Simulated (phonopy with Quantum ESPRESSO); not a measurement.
# HfB₂: zone-centre modes as displacements

HfB₂ (space group P6/mmm, No. 191); a = 3.145 Å and c = 3.493 Å. Drawn is one of the zone-centre modes. The arrows give direction and relative size of each atom's displacement. Modes computed with PBE in Quantum ESPRESSO and phonopy by finite displacements in a 1 × 1 × 1 supercell (15 × 15 × 12 k-points for the unit cell).

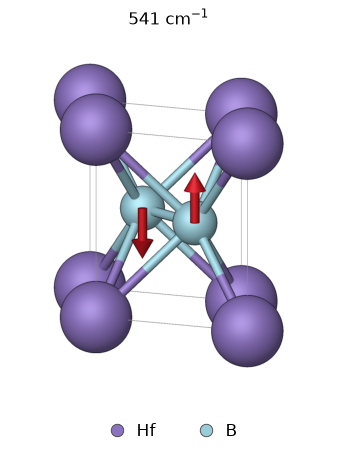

The mode at 541 cm⁻¹: only B atoms move.

Run time: 78 s on 4 threads of Arm Neoverse V2, shared host (Quantum ESPRESSO, forces on displaced supercells, PBE, HfB2, 3 atoms, k-mesh 15×15×12, supercell 1×1×1).

[This study's Quantum ESPRESSO runs used version 7.5.]
